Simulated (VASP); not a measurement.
# Ti on the Mg site in Mg₂TiO₄: how the atoms around it move

Ti on the Mg site in Mg₂TiO₄, a crystal with space group Imma: neutral, in a supercell of 56 atoms. The atoms were relaxed with PBEsol in VASP.

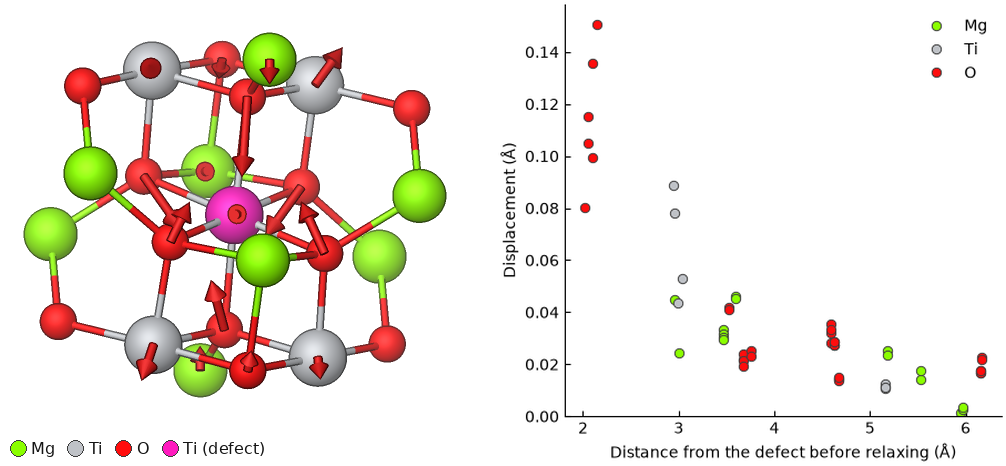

Left: the surroundings of the defect before relaxing, with arrows 10 times as long as the displacements. Right: how far each other atom moves.

The nearest neighbours of the Ti atom are six O. Their distance from it shrinks from 2.07 to 1.98 Å on average. The largest displacement of another atom is 0.15 Å; beyond 4.2 Å, half the shortest distance between a defect and its periodic image, no atom moves by more than 0.04 Å.

Measured cost: 25 min on 4 MPI ranks of Intel Xeon Platinum 8488C (Sapphire Rapids), shared host (VASP, relaxation of atoms, PBEsol, spin-polarised, Mg15Ti9O32, 56 atoms, k-mesh 2×2×2, cutoff 400 eV).
